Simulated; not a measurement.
# Which phonons couple to the electrons of Pt

Pt, cubic, space group Fm3̄m (No. 225); a = 3.970 Å. Computed with PBE: phonons by linear response on 4 × 4 × 4 wavevectors.

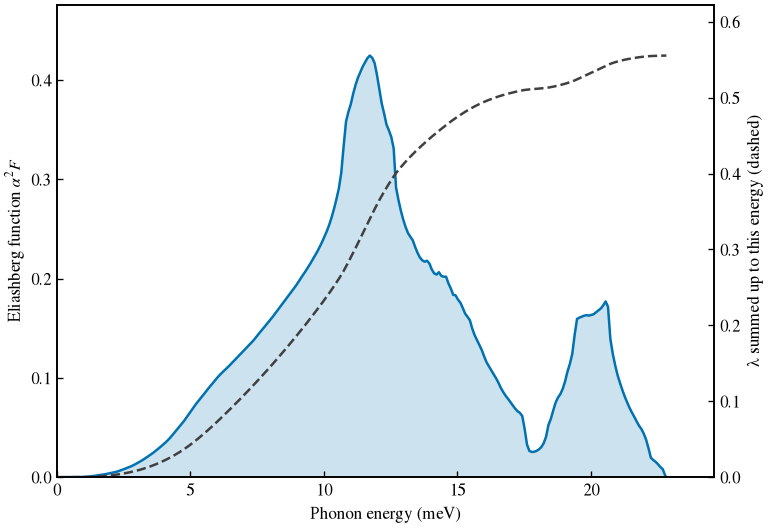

α²F counts the phonons at each energy, weighted by how strongly they scatter electrons at the Fermi level; λ is twice the integral of α²F(ω)/ω. The dashed line ends at λ = 0.56. Phonons under 10.8 meV supply half of it. The logarithmic mean of the phonon energies, weighted by the coupling, is 9.9 meV. With μ* = 0.1 for the Coulomb repulsion the Allen–Dynes formula turns these numbers into a superconducting transition near 2 K, an estimate that depends strongly on λ and μ*.

Spin–orbit coupling is left out; with Pt in the crystal it can change these values noticeably.

Run time: 70 s on 8 threads of Intel Xeon 6975P-C (Granite Rapids), shared host (DFPT phonons and electron-phonon coupling, PBE, Pt, 1 atom, k-mesh 12×12×12, cutoff 1034 eV, q-mesh 4×4×4).
